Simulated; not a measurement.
# H_i (12-fold void) (0) in a 90-atom cell of MgAl2C2 (P-3m1)

Aim: the structure, spin and electronic states of H_i (12-fold void) in MgAl2C2 (P-3m1) with charge 0. The model is a cell of 90 host atoms with 1 H put in.

Program: an electronic-structure code. Level of theory: plane-wave PAW DFT, LDA; relaxation and single points of a defect supercell. Results are calculated unless marked as measured.

## (1) Starting point

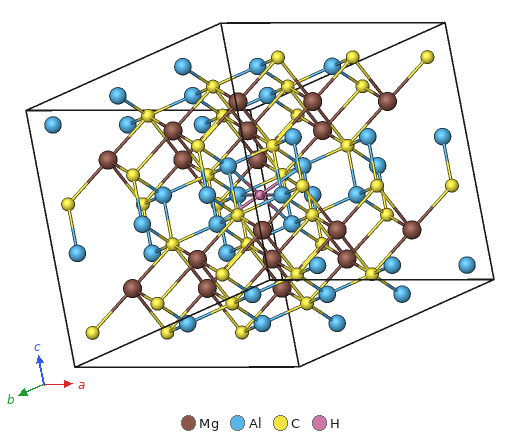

The starting structure, seen from a free direction (magnesium brown, aluminium blue, carbon yellow, hydrogen pink). Bonds to atoms that aren't drawn are left out.

The cell holds 91 atoms: 18 Mg, 36 Al, 36 C and 1 H. Cell: a = 10.041 Å, b = 10.041 Å, c = 11.411 Å, α = 90.0°, β = 90.0°, γ = 120.0°. It derives from MgAl2C2 (space group P-3m1). Nearest the centre at fractional (0.667, 0.667, 0.250): H91 at 0.00 Å, Al82 at 2.11 Å, Al83 at 2.11 Å, Al73 at 2.11 Å, Al52 at 2.11 Å, Al42 at 2.11 Å, Al43 at 2.11 Å, C85 at 2.34 Å.

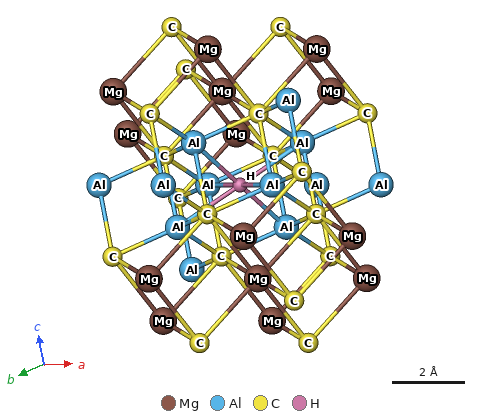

The atoms within 5 Å of the centre.

Known beforehand: the electronic dielectric constant, (7.46, 7.46, 8.63), and the static one, (15.88, 15.88, 30.78), computed on the host (DFPT, LDA).

The cell's shortest repeat is 10.0 Å.

The total moment is held at 1 μB.

## (2) Geometry, LDA

Each atom starts 0.05 Å or so off its site in a random direction: a symmetric start keeps its symmetry, and would miss off-centre moves and Jahn–Teller distortions. Forces are taken at the zone centre alone. The electron count is odd, so at least one spin is unpaired; this run locks the moment at 1 μB.

File q0_M1.relax/input.yaml:

```yaml
crystal:
  lattice:
    - [3.34697889, 0.0, 0.0]
    - [-1.67348944, 2.89856874, 0.0]
    - [0.0, 0.0, 5.70527644]
  atoms:
    - { symbol: Mg, position: [0.0, 0.0, 0.0] }
    - { symbol: Al, position: [0.66666667, 0.33333333, 0.34951232] }
    - { symbol: Al, position: [0.33333333, 0.66666667, 0.65048768] }
    - { symbol: C, position: [0.33333333, 0.66666667, 0.26893359] }
    - { symbol: C, position: [0.66666667, 0.33333333, 0.73106641] }
  supercell: [3, 3, 2]
  defects:
    - { interstitial: { symbol: H, position: [0.666667, 0.666667, 0.25] } }
basis:
  ecutwfc: 420
  xc_grid: 2
hamiltonian:
  xc: lda
kpoints:
  mp_grid: { grid: [1, 1, 1] }
magnetization:
  spin_polarized: true
  initial_magnetization: 1
  spin_locking: { lock_magnetization: hard }
scf:
  occupations: { method: fixed }
  max_iter: 60
output:
  forces: true
  charged_corrections:
    epsilon: [7.46, 7.46, 8.63]
    static_epsilon: [15.88, 15.88, 30.78]
relax:
  f_tol: 0.02
  max_steps: 80
  random_displacement: { amplitude: 0.05, seed: 232 }
checkpoint:
  write: "../q0_M1.relax.run"
  compress: false
  write_wavefunctions: true
  write_every: 100000
```

Run with:

```console
> dft run input.yaml --threads 4 --pin off --max-ram 6594MiB --backend cpu --events-out ev --progress --plain --runs-dir out
```

Numbers of over 12 decimals in the logs are rounded to 6 here.

Output:

```text
[... repeated set-up lines and file paths are left out, and long positions are rounded to six places ...]
Engine: dft, aarch64-unknown-linux-gnu
Pseudopotentials: kind: paw
Pseudopotential: Mg, paw, valence charge 10, recommended cutoff 420 eV (normal), Mg.paw
Pseudopotential: Al, paw, valence charge 3, recommended cutoff 420 eV (normal), Al.paw
Pseudopotential: C, paw, valence charge 4, recommended cutoff 420 eV (normal), C.paw
Pseudopotential: H, paw, valence charge 1, recommended cutoff 420 eV (normal), H.paw
Functional definition: SPW92
  exchange = slater_x
  correlation = pw_c
Crystal: 91 atoms, lattice volume = 996.290 Å³
Basis set: ecut = 420 eV, 19551 PW (Γ), exchange–correlation on 144×144×160 points (8 copies of the dense FFT grid, shifted against one another)
Bands: 308, of which v1, the nominal top of the filled ones, is band 217 counted from 1 (216 counted from 0)
Symmetry: 1 space group operations
k-points: 1
Non-local potential: Mg, projectors of the file, l = 0: 3, l = 1: 2, l = 2: 1
Non-local potential: Al, projectors of the file, l = 0: 2, l = 1: 2, l = 2: 1
Non-local potential: C, projectors of the file, l = 0: 2, l = 1: 2, l = 2: 1
Non-local potential: H, projectors of the file, l = 0: 2, l = 1: 1
PAW form: soft (Blöchl's): semilocal exchange-correlation on the pseudo side does not see the compensation charge
PAW frozen core: Mg, regenerated for the run's functional, and the local potential with it (the file was generated under x = pbe(κ = 0.804, μ = 0.219515), c = pbe(β = 0.066725))
PAW frozen core: Al, regenerated for the run's functional, and the local potential with it (the file was generated under x = pbe(κ = 0.804, μ = 0.219515), c = pbe(β = 0.066725))
PAW frozen core: C, regenerated for the run's functional, and the local potential with it (the file was generated under x = pbe(κ = 0.804, μ = 0.219515), c = pbe(β = 0.066725))
PAW one-centre angular grid: Mg, 110 points (default); XC on 64 Gauss nodes
PAW one-centre angular grid: Al, 110 points (default); XC on 64 Gauss nodes
PAW one-centre angular grid: C, 110 points (default); XC on 64 Gauss nodes
PAW one-centre angular grid: H, 110 points (default); XC on 64 Gauss nodes
Initial density: superposition of atomic densities (chi_scale 0.1, normalization cell, long waves kept (reshape's long-wave potential 0.20 eV rms))
Starting moments: Σ|m| = 1 μB on 91 of 91 sites
Initial wavefunctions: pseudopotential atomic-orbital guess
Functional: x = slater, c = lda
SCF iter   1: F=—  HF=-61506.057151 eV  |F-HF|=—  |Δ(HF+E_count)|=         —  Δρ=5.40e-2 (↑5.38e-2 ↓5.40e-2)  dr2=1.64e2  dr2_m=1.55e-1  M=1.000 μB ∫|m|=1.016 μB  β_m=0.30  ethr=3.10e-3  ⟨swp⟩=4.0  Hψ=1798  notcnv=0  defer=178
preconditioner: auto → Resta (q_TF=auto, 2.375 Å⁻¹)  ε∞=4.2  [insulator: Δε(μ)=0.860 eV  Ē_g=11.175 eV  n_scr=224 (ndim 8)  ℏωp=20.0 eV  f_vac=0.000  ε∞_Penn≈4.2]
spin=Collinear: Resta preconditioning applied to the charge; magnetization (m = ρ↑ − ρ↓) channel mixes plain (no charge-response kernel on spin).
SCF iter   2: F=—  HF=-61471.274153 eV  |F-HF|=—  |Δ(HF+E_count)|=    3.48e1  Δρ=2.94e-2 (↑2.93e-2 ↓2.94e-2)  dr2=4.79e1  dr2_m=6.96e-2  M=1.000 μB ∫|m|=1.015 μB  β_m=0.47  ethr=3.10e-3  ⟨swp⟩=2.5  Hψ=931  notcnv=0  defer=177
SCF iter   3: F=—  HF=-61456.697575 eV  |F-HF|=—  |Δ(HF+E_count)|=    1.46e1  Δρ=9.04e-3 (↑9.04e-3 ↓9.03e-3)  dr2=2.27e0  dr2_m=7.21e-3  M=1.000 μB ∫|m|=1.035 μB  β_m=0.71  ethr=3.10e-3  ⟨swp⟩=2.0  Hψ=748  notcnv=0  defer=178
SCF iter   4: F=—  HF=-61455.913814 eV  |F-HF|=—  |Δ(HF+E_count)|=   7.84e-1  Δρ=1.14e-3 (↑1.14e-3 ↓1.14e-3)  dr2=4.28e-2  dr2_m=7.56e-5  M=1.000 μB ∫|m|=1.054 μB  β_m=0.79  ethr=5.25e-4  ⟨swp⟩=2.0  Hψ=637  notcnv=0  defer=178
SCF iter   5: F=—  HF=-61455.908628 eV  |F-HF|=—  |Δ(HF+E_count)|=   5.19e-3  Δρ=2.87e-4 (↑2.82e-4 ↓2.87e-4)  dr2=3.97e-3  dr2_m=5.12e-6  M=1.000 μB ∫|m|=1.056 μB  β_m=0.84  ethr=9.89e-6  ⟨swp⟩=3.0  Hψ=669  notcnv=0  defer=179
SCF iter   6: F=—  HF=-61455.908293 eV  |F-HF|=—  |Δ(HF+E_count)|=   3.36e-4  Δρ=1.30e-4 (↑1.26e-4 ↓1.30e-4)  dr2=8.79e-4  dr2_m=7.50e-7  M=1.000 μB ∫|m|=1.056 μB  β_m=0.81  ethr=9.16e-7  ⟨swp⟩=2.0  Hψ=937  notcnv=0  defer=179
SCF iter   7: F=—  HF=-61455.908167 eV  |F-HF|=—  |Δ(HF+E_count)|=   1.26e-4  Δρ=3.45e-5 (↑3.34e-5 ↓3.45e-5)  dr2=6.17e-5  dr2_m=4.84e-8  M=1.000 μB ∫|m|=1.056 μB  β_m=0.82  ethr=2.03e-7  ⟨swp⟩=2.0  Hψ=734  notcnv=0  defer=179
SCF iter   8: F=-61455.908153 eV  HF=-61455.908157 eV  |F-HF|=3.64e-6  |Δ(HF+E_count)|=   1.02e-5  Δρ=1.04e-5 (↑9.70e-6 ↓1.04e-5)  dr2=5.58e-6  dr2_m=7.68e-9  M=1.000 μB ∫|m|=1.056 μB  ethr=2.31e-9  ⟨swp⟩=3.0  Hψ=1464  notcnv=0
SCF 1 converged in 8 iterations: F = -61455.908153 eV  dr2 = 5.58e-6
  greatest PAW one-centre occupation: 1.000 electrons in one spin orbital (limit 2), on the Mg atom at site 85 (counted from 0), in its partial waves of l = 1
relax step   1: F+E_penalty+E_count = -61455.90815321 eV  Δ(F+E_penalty+E_count) = +0.000e0 eV  max|allowed force component| = 1.795e0 eV/Å  Δτ_max = 0.0000 Å  (8 SCF iters, dr2 threshold 1.00e-5 eV, accepted)
[... the SCF cycles and remarks between the steps are left out from here to the last step ...]
relax step   2: F+E_penalty+E_count = -61457.12907768 eV  Δ(F+E_penalty+E_count) = -1.221e0 eV  max|allowed force component| = 7.500e-1 eV/Å  Δτ_max = 0.0602 Å  (5 SCF iters, dr2 threshold 1.00e-4 eV, accepted)
relax step   3: F+E_penalty+E_count = -61457.47005041 eV  Δ(F+E_penalty+E_count) = -3.410e-1 eV  max|allowed force component| = 1.958e-1 eV/Å  Δτ_max = 0.0377 Å  (5 SCF iters, dr2 threshold 3.52e-5 eV, accepted)
relax step   4: F+E_penalty+E_count = -61457.51796286 eV  Δ(F+E_penalty+E_count) = -4.791e-2 eV  max|allowed force component| = 1.654e-2 eV/Å  Δτ_max = 0.0338 Å  (6 SCF iters, dr2 threshold 2.61e-6 eV, accepted)
iter 1 solved again at ethr=8.49e-11 eV; its pass at ethr=3.10e-3 eV (dr2=3.68e-7 eV) is discarded
SCF iter   1: F=—  HF=-61457.517963 eV  |F-HF|=—  |Δ(HF+E_count)|=         —  Δρ=2.91e-6 (↑2.91e-6 ↓2.87e-6)  dr2=3.68e-7  dr2_m=2.41e-9  M=1.000 μB ∫|m|=1.058 μB  β_m=0.30  ethr=8.49e-11  ⟨swp⟩=1.0  Hψ=1426  notcnv=0  defer=167
SCF iter   2: F=—  HF=-61457.517963 eV  |F-HF|=—  |Δ(HF+E_count)|=   4.35e-8  Δρ=1.76e-6 (↑1.76e-6 ↓1.74e-6)  dr2=1.10e-7  dr2_m=1.50e-9  M=1.000 μB ∫|m|=1.058 μB  β_m=0.47  ethr=8.49e-11  ⟨swp⟩=2.0  Hψ=522  notcnv=0  defer=167
SCF iter   3: F=-61457.517963 eV  HF=-61457.517963 eV  |F-HF|=2.29e-9  |Δ(HF+E_count)|=   5.83e-9  Δρ=6.96e-7 (↑6.75e-7 ↓6.96e-7)  dr2=1.69e-8  dr2_m=3.26e-10  M=1.000 μB ∫|m|=1.058 μB  ethr=2.31e-11  ⟨swp⟩=3.0  Hψ=1166  notcnv=0
SCF 5 converged in 3 iterations: F = -61457.517963 eV  dr2 = 1.69e-8
relax step   5: F+E_penalty+E_count = -61457.51796302 eV  Δ(F+E_penalty+E_count) = -1.654e-7 eV  max|allowed force component| = 1.656e-2 eV/Å  Δτ_max = 0.0000 Å  (3 SCF iters, accepted)
NSCF: frozen V_eff on 1 k-points
the search or the solves at the SCF's close seem to have found levels that the self-consistency loop had missed (the run counts 2). By its estimate they hold under 1e-12 electrons; where the run keeps them, the occupations were computed again with them
SCF converged after 3 iterations
Magnetization: 1.0000 μB (217.0000 up, 216.0000 down)
Absolute magnetization: 1.0594 μB (∫|ρ↑−ρ↓|, with the PAW one-centre terms)
Spin contamination: 0.0015 ħ² per cell (⟨S²⟩ above its minimum at these occupations)
Per-site moments (μB) at R_I (Å): [(0.00137893, 1.011285), (0.000140058, 0.817651), (0.000133725, 0.817740), [... 88 left out ...]
Free energy (F): -61457.517963 eV
Harris-Foulkes:  -61457.517963 eV  (|F-HF|=2.29e-9)
Internal energy: -61457.517963 eV  (E = F + TS)
E sigma→0 (E₀):  -61457.517963 eV
Fermi energy:    8.618710 (↑ 8.606349, ↓ 8.618710) eV
--- Per-component energies (eV) ---
  E_band       = -4843.609801
  E_kinetic    = 5621.636437
  E_local      = -32670.902308  (includes V_loc(G=0)·N_el)
  E_nonlocal   = 3105.538389
  E_hartree    = 12006.620452
  E_xc         = -3747.397547
  E_vxc        = -3986.524187  (∫ρ·V_xc dr)
  E_paw        = -24147.588543  (= ΣΔE_a)
  E_vpaw       = -926.597683  (= ΣTr[D̂ρ^β])
  E_aug_tail   = -0.000982  (compensation charges beyond the density's cutoff)
  E_ewald      = -21632.400256
  E_core_change = 6.976394  (= ΣΔE_core)
  E_smearing   = -0.000000  (= −TS)
  E_closure    = 0.000000  (closes the sum)
  Σ components = -61457.517963   (vs F -61457.517963, Δ=0.00e0)
--- Forces (eV/Å), atoms counted from 1 ---
  atom   1  Mg     0.00507502     0.00372001     0.00204874
  atom   2  Al     0.00630671    -0.00528778     0.00186576
  [... 39 atoms left out ...]
  atom  42  Al    -0.00734380     0.00686221    -0.00613802
  atom  43  Al     0.00016871    -0.00224039     0.00778211
  [... 8 atoms left out ...]
  atom  52  Al    -0.00634425     0.00203365    -0.00713960
  [... 2 atoms left out ...]
  atom  55  C      0.00674853     0.00112083     0.00565831
  [... 17 atoms left out ...]
  atom  73  Al    -0.00242023    -0.00456501     0.00565185
  [... 8 atoms left out ...]
  atom  82  Al    -0.00063396     0.00417059    -0.00271120
  atom  83  Al    -0.00617058    -0.00058013     0.00483039
  atom  84  C      0.00560441    -0.00488848    -0.00675352
  atom  85  C     -0.00555096    -0.00622224     0.00196209
  [... 5 atoms left out ...]
  atom  91  H     -0.00274519    -0.00184932     0.00099464
  max |Σ_I F_I| component: 5.44e-5 eV/Å
--- Band table (eV) ---
  k-point 0 ↑: bands = ["-65.7104", "-65.7094", "-65.6992", "-65.6984", [... 300 left out ...] "16.4910", "16.5790", "16.5811", "16.8323"]
  k-point 0 ↓: bands = ["-65.7101", "-65.7091", "-65.6978", "-65.6970", [... 300 left out ...] "16.5034", "16.5899", "16.5902", "16.8426"]
--- Relaxed structure (5 steps of the walk, 5 accepted, 0 SCFs on fresh bases) ---
  F+E_penalty+E_count = -61457.51796302 eV   max|allowed force component| = 1.656e-2 eV/Å
  atoms:
    - { symbol: Mg, position: [0.000270, 0.000484, 0.000286] }
    - { symbol: Al, position: [0.222806, 0.111730, 0.174984] }
    [... 39 atoms left out ...]
    - { symbol: Al, position: [0.556964, 0.446158, 0.174858] }
    - { symbol: Al, position: [0.446509, 0.556614, 0.325102] }
    [... 8 atoms left out ...]
    - { symbol: Al, position: [0.556873, 0.777497, 0.174871] }
    [... 2 atoms left out ...]
    - { symbol: C, position: [0.555358, 0.779089, 0.366249] }
    [... 17 atoms left out ...]
    - { symbol: Al, position: [0.777846, 0.556738, 0.325234] }
    [... 8 atoms left out ...]
    - { symbol: Al, position: [0.888267, 0.777500, 0.174821] }
    - { symbol: Al, position: [0.777811, 0.887955, 0.325163] }
    - { symbol: C, position: [0.779304, 0.891046, 0.133722] }
    - { symbol: C, position: [0.891445, 0.779205, 0.366344] }
    [... 5 atoms left out ...]
    - { symbol: H, position: [0.668326, 0.667929, 0.249913] }
```

The job ended after 47 s (4 threads of Arm Neoverse V2, shared host; peak memory 1.9 GiB; 3 min of CPU time).

Relaxation path:

```
step  energy less that of the first step (eV)  largest force component (eV/Å)
   1                                   0.0000                          1.7954
   2                                  -1.2209                          0.7500
   3                                  -1.5619                          0.1958
   4                                  -1.6098                          0.0165
   5                                  -1.6098                          0.0166
```

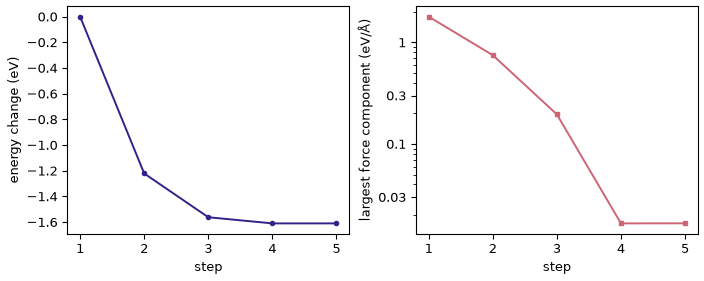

Energy and largest force along the relaxation.

The atoms that moved most (Å, from the sites as typed, ahead of the random displacement, the mean shift of all atoms taken out):

```
atom      dx      dy      dz  length
Mg86  -0.001  -0.001   0.022   0.022
 C34   0.000   0.003   0.021   0.022
 C59  -0.002   0.001   0.022   0.022
 C65  -0.001  -0.004  -0.021   0.021
 C24  -0.004  -0.001   0.021   0.021
 C80   0.000   0.000  -0.021   0.021
 C15   0.004   0.002  -0.021   0.021
 C75  -0.003   0.002  -0.021   0.021
```

The largest force component ends at 0.0166 eV/Å, within the tolerance of 0.02 eV/Å. The energy fell by 1.61 eV, counted from the randomly displaced start.

Neighbours of H91 at the end:

```
atom  distance (Å)
Al82         2.096
Al83         2.097
Al73         2.103
Al52         2.104
Al42         2.110
Al43         2.111
 C84         2.350
 C85         2.351
 C74         2.357
 C55         2.358
 C44         2.362
 C45         2.363
```

[end of part 1 of 2]

[Logs are printed without paths, hosts, clocks, repeated set-up lines and the standing remarks that a program may print on its own settings, such as how far it seeks lower states.]

[Hosts, paths, dates, database ids (printed as entryN), source tags and the programs' standing remarks are cut or masked in the printed files.]

[A defect's name tells the site on which it was built; relaxed atoms can leave that site.]

[For some hosts the program warned that the k-mesh of the response run may be too coarse for force constants and the static dielectric constant; such warnings are not shown here.]
